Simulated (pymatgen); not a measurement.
# X-ray and neutron powder patterns of K₃VF₆

K₃VF₆, cubic, space group Fm3̄m (No. 225), a = 8.939 Å (computed by DFT). The two patterns below are simulations from the same structure, for X-rays of 0.8266 Å and neutrons of 1.494 Å (without magnetic scattering). The axis d doesn’t depend on the wavelength, so lines of the same planes stand at the same place.

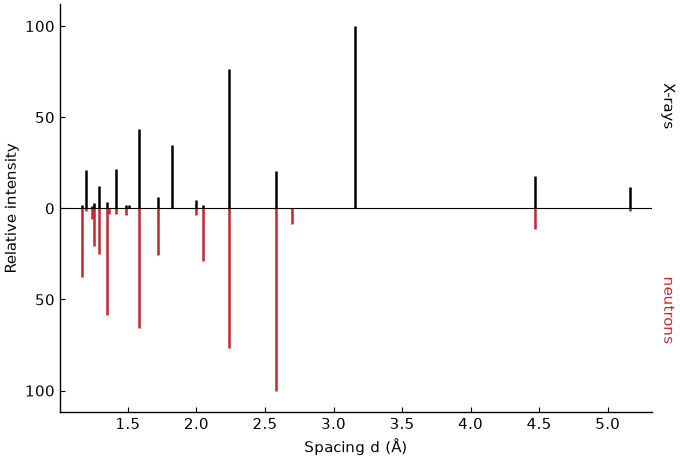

In the range that both cover, (220) (d = 3.160 Å) is the strongest line with X-rays and (222) (d = 2.580 Å) with neutrons. (222) goes from 21 % with X-rays to 100 % with neutrons. X-rays scatter from electrons, so V with 23 of them outweighs F with 9, and the atoms' scattering falls off towards small d. Neutrons scatter from nuclei, without such a fall-off, and with scattering lengths that have nothing to do with the number of electrons: −0.4 fm for V, 3.7 fm for K and 5.7 fm for F. The negative sign of V means a phase opposite to that of the other nuclei. The X-ray pattern was computed with the atoms at rest, the neutron pattern with B factors of 0.5 to 0.7 Å². Both patterns are scaled to their strongest line in the range shown; lines under about 0.5 % are missing. The run says nothing on whether this crystal structure is the stable one.

Run times and hardware (pymatgen, K3VF6), all on 1 thread of Arm Neoverse N1, shared host:

| run | wall time |
| --- | --- |
| X-ray powder pattern | 3 s |
| neutron powder pattern | 3.7 s |
